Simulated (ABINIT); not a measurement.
# Electron bands of CdS

Hawleyite (CdS), cubic, space group F4̄3m (No. 216); a = 5.916 Å. These bands were calculated in ABINIT with the PBE functional (a plane-wave cutoff of 1279 eV). Dots are the computed points. Zero is the top of the valence band.

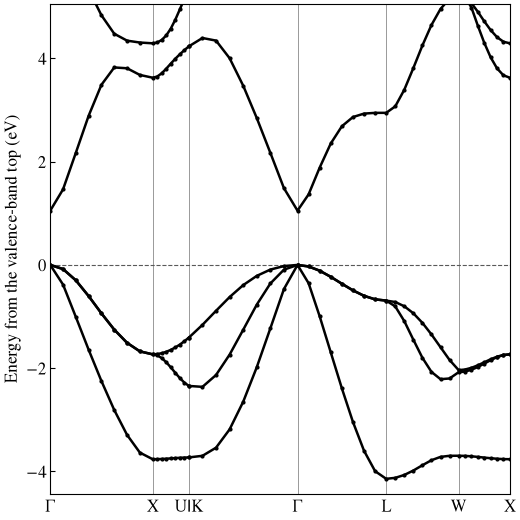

Both band edges lie at Γ on this path. The gap is 1.05 eV and direct on this path, to within 0.01 eV. The top valence bands (3 of them) reach down to −4.1 eV. Gaps from PBE tend to fall short of measured ones, often by a third or more. Spin–orbit coupling isn't included.

Wall times in the study that this comes from, which may hold more runs than are used here (ABINIT, PBE, CdS, 2 atoms, cutoff 47 Ha), all on 4 MPI ranks of Arm Neoverse V1, shared host:

| run | k-mesh | wall time |
| --- | --- | --- |
| SCF | 6×6×6 | 22 s |
| bands | – | 31 s |

Each time is that of one step. Some steps read the files of earlier runs, which need not all be listed here.
